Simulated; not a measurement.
## Single-point calculation of Sr₂FeRuO₆ (part 1 of 2)

The run: single-point calculation of Sr₂FeRuO₆ (Fm-3m, 10 atoms in the cell). Method and program: DFT PBE, scalar-relativistic, plane waves, PAW, spin-polarised.

The structure derives from a Materials Project entry. It belongs to a series of runs on one base structure; here: structure listed in a database for this formula (Fm-3m, No. 225). Figures and captions count atoms from 1; the log counts them from 0 in places.

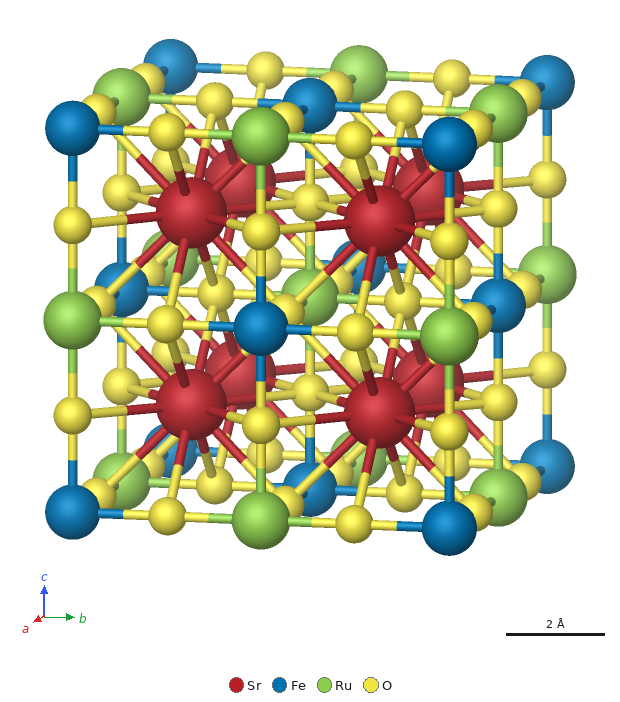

The structure (ball-and-stick view of the cell 4 times as large as that of the calculation, set on its symmetry axes, seen slightly off an axis). An atom can appear more than once, as a periodic image.

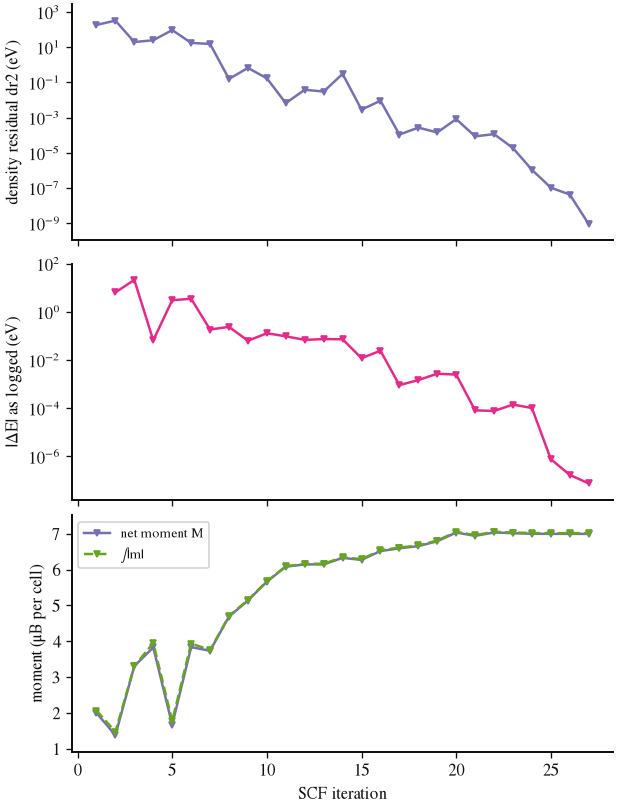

Convergence of the self-consistent field: density residual dr2, size of the energy change and magnetic moment against the SCF iteration. The residual falls unevenly and jumps up by a factor of two or more 7 times on the way down. The net moment goes from 2.0 to 7.0 μB per cell, with excursions between 1.4 and 7.0 on the way.

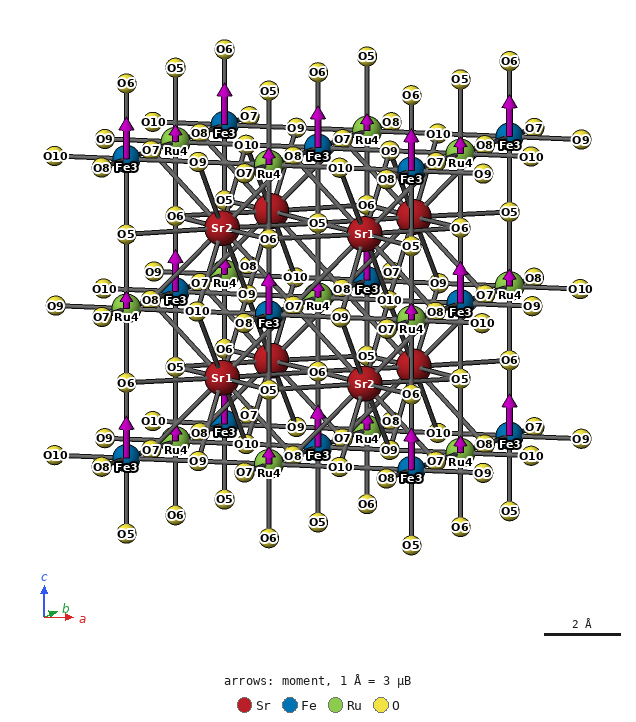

Magnetic moments of the sites as pink arrows (ball-and-stick view of the cell 4 times as large as that of the calculation, set on its symmetry axes, seen slightly off an axis; bonded neighbours outside the cell are drawn too; atoms are numbered from 1 in the order of the input); small moments hardly show. The run is collinear, so the axis drawn is arbitrary. Site moments: Fe3 (3.40 μB); Ru4 (1.41 μB); all 6 O atoms (0.21 μB). They are counted near the atoms and needn't add up to the moment of the cell.

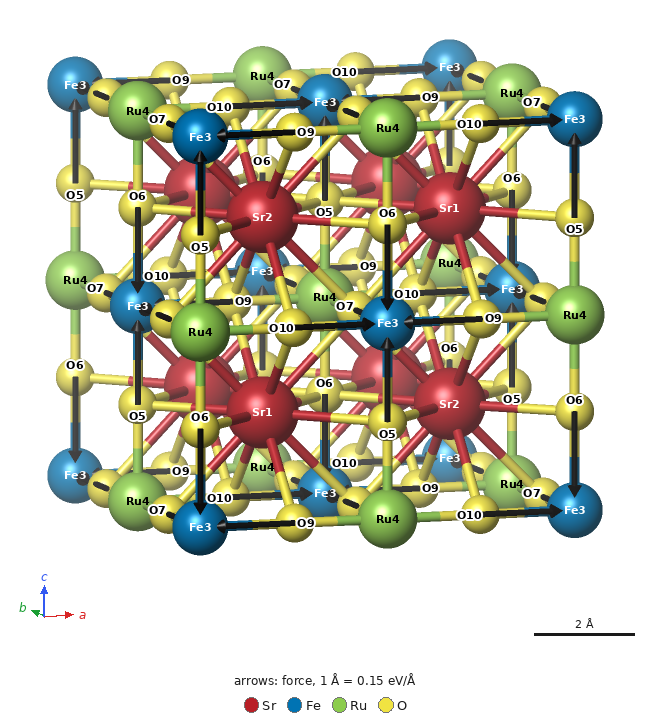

Forces on the atoms as black arrows (ball-and-stick view of the cell 4 times as large as that of the calculation, set on its symmetry axes, seen slightly off an axis; atoms are numbered from 1 in the order of the input). The largest act on all 6 O atoms (0.26 eV/Å). The geometry is not a stationary point of this energy.

The input and output of the run follow.

## The input
```yaml
crystal:
  lattice:
    - [0.0, 3.971304, 3.971304]
    - [3.971304, 0.0, 3.971304]
    - [3.971304, 3.971304, 0.0]
  atoms:
    - { symbol: Sr, position: [0.25, 0.25, 0.25] }
    - { symbol: Sr, position: [0.75, 0.75, 0.75] }
    - { symbol: Fe, position: [0.0, 0.0, 0.0], spin: 4.0 }
    - { symbol: Ru, position: [0.5, 0.5, 0.5], spin: 1.0 }
    - { symbol: O, position: [0.747919, 0.747919, 0.252081] }
    - { symbol: O, position: [0.252081, 0.252081, 0.747919] }
    - { symbol: O, position: [0.252081, 0.747919, 0.252081] }
    - { symbol: O, position: [0.747919, 0.252081, 0.747919] }
    - { symbol: O, position: [0.747919, 0.252081, 0.252081] }
    - { symbol: O, position: [0.252081, 0.747919, 0.747919] }
basis:
  ecutwfc: 420
kpoints:
  mp_grid: { grid: [4, 4, 4] }
hamiltonian:
  xc: pbe
scf:
  occupations: { method: gaussian, width: 0.1 }
  lower_state_search: "off"
output:
  forces: true
  stress: true
  eigenvalues: true
  populations: true
magnetization:
  spin_polarized: true
```

Command:
```bash
dft run input.yaml --threads 1 --pin off --max-ram 2560MiB --backend cpu --events-out ev --progress --plain --runs-dir out
```

## What the program printed
```
Engine: dft, x86_64-unknown-linux-gnu
Pseudopotentials: kind: paw
Pseudopotential: Sr, paw, valence charge 10, recommended cutoff 420 eV (normal), Sr.paw
Pseudopotential: Fe, paw, valence charge 16, recommended cutoff 420 eV (normal), Fe.paw
Pseudopotential: Ru, paw, valence charge 16, recommended cutoff 420 eV (normal), Ru.paw
Pseudopotential: O, paw, valence charge 6, recommended cutoff 420 eV (normal), O.paw
Functional definition: PBE
  parameter kappa = 0.804
  parameter beta = 0.06672455060314922
  exchange = pbe_x(kappa = kappa, mu = beta*pi^2/3)
  correlation = pbe_c(beta = beta)
Crystal: 10 atoms, lattice volume = 125.265 Å³
Basis set: ecut = 420 eV, 2445 PW (Γ), exchange–correlation on 80×80×80 points (8 copies of the dense FFT grid, shifted against one another)
Bands: 57, of which v1, the nominal top of the filled ones, is band 44 counted from 1 (43 counted from 0)
Symmetry: 48 space group operations
Space group: Fm-3m (ITA 225), of the structure as read, at distance tolerance 5.0e-5 Å
Magnetic group: BNS 225.116 (UNI 1618), of the structure as read, at distance tolerance 5.0e-5 Å
k-points: 8 of 64
Non-local potential: Sr, projectors of the file, l = 0: 3, l = 1: 2, l = 2: 2
Non-local potential: Fe, projectors of the file, l = 0: 3, l = 1: 2, l = 2: 3, l = 3: 1
Non-local potential: Ru, projectors of the file, l = 0: 3, l = 1: 2, l = 2: 2, l = 3: 1
Non-local potential: O, projectors of the file, l = 0: 2, l = 1: 2, l = 2: 1
PAW form: soft (Blöchl's): semilocal exchange-correlation on the pseudo side does not see the compensation charge
PAW one-centre angular grid: Sr, 110 points (default); XC on 64 Gauss nodes
PAW one-centre angular grid: Fe, 590 points (default); XC on 64 Gauss nodes
PAW one-centre angular grid: Ru, 590 points (default); XC on 64 Gauss nodes
PAW one-centre angular grid: O, 110 points (default); XC on 64 Gauss nodes
Initial density: superposition of atomic densities (chi_scale 0.1, normalization cell, long waves kept (reshape's long-wave potential 0.01 eV rms))
Starting moments: Σ|m| = 5 μB on 2 of 10 sites
Initial wavefunctions: pseudopotential atomic-orbital guess
Functional: x = pbe(κ = 0.804, μ = 0.2195149727645171), c = pbe(β = 0.06672455060314922)
```

Timing: the PBE single point behind this (10 atoms in its input) needed 12 s of wall time on one thread of Intel Xeon Platinum 8488C (Sapphire Rapids), with a peak memory of 0.53 GiB. The host was shared, so the time is rough. The program was a development build.
